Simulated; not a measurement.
# Phonon branches of RbH

RbH, cubic, space group Fm3̄m (No. 225), with a = 5.786 Å. The plot shows phonons computed with LDA from force constants that density-functional perturbation theory gave on 4 × 4 × 4 wavevectors, at the computed lattice constants.

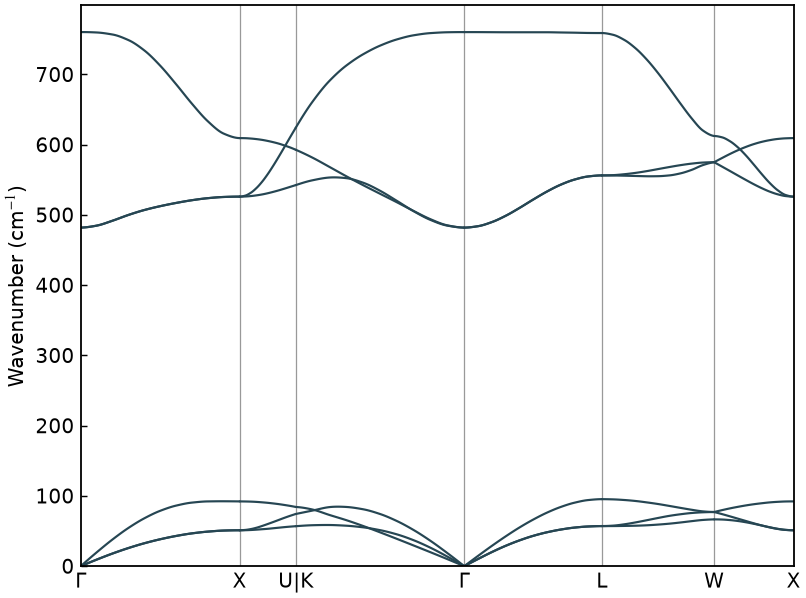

## Exercises

1. Which of the acoustic branches coincide along a line from Γ?
2. What do the slopes of the acoustic branches at Γ tell?
3. What is the highest frequency on the path, in cm⁻¹ and in meV?
4. How many atoms does the primitive cell hold, judging by the number of branches?

## Answers

1. Along Γ–X, for example, the two lowest branches coincide: they are the transverse acoustic pair, which reaches 51.1 cm⁻¹ at X.
2. The slopes of the acoustic branches next to Γ give speeds of sound towards X of 1.6 km/s for the two transverse waves and 3.4 km/s for the longitudinal one.
3. 760 cm⁻¹, which is 94.3 meV.
4. Two: there are 6 branches, three for each atom.

The LO–TO splitting is included. It puts the highest mode at Γ, approached from X, at 760 cm⁻¹; without it all modes there would lie at 482 cm⁻¹ or below.

Measured cost: 2.2 min on 2 threads of Arm Neoverse V2, shared host (DFPT phonons, LDA, RbH, 2 atoms, k-mesh 8×8×8, cutoff 420 eV, q-mesh 4×4×4).
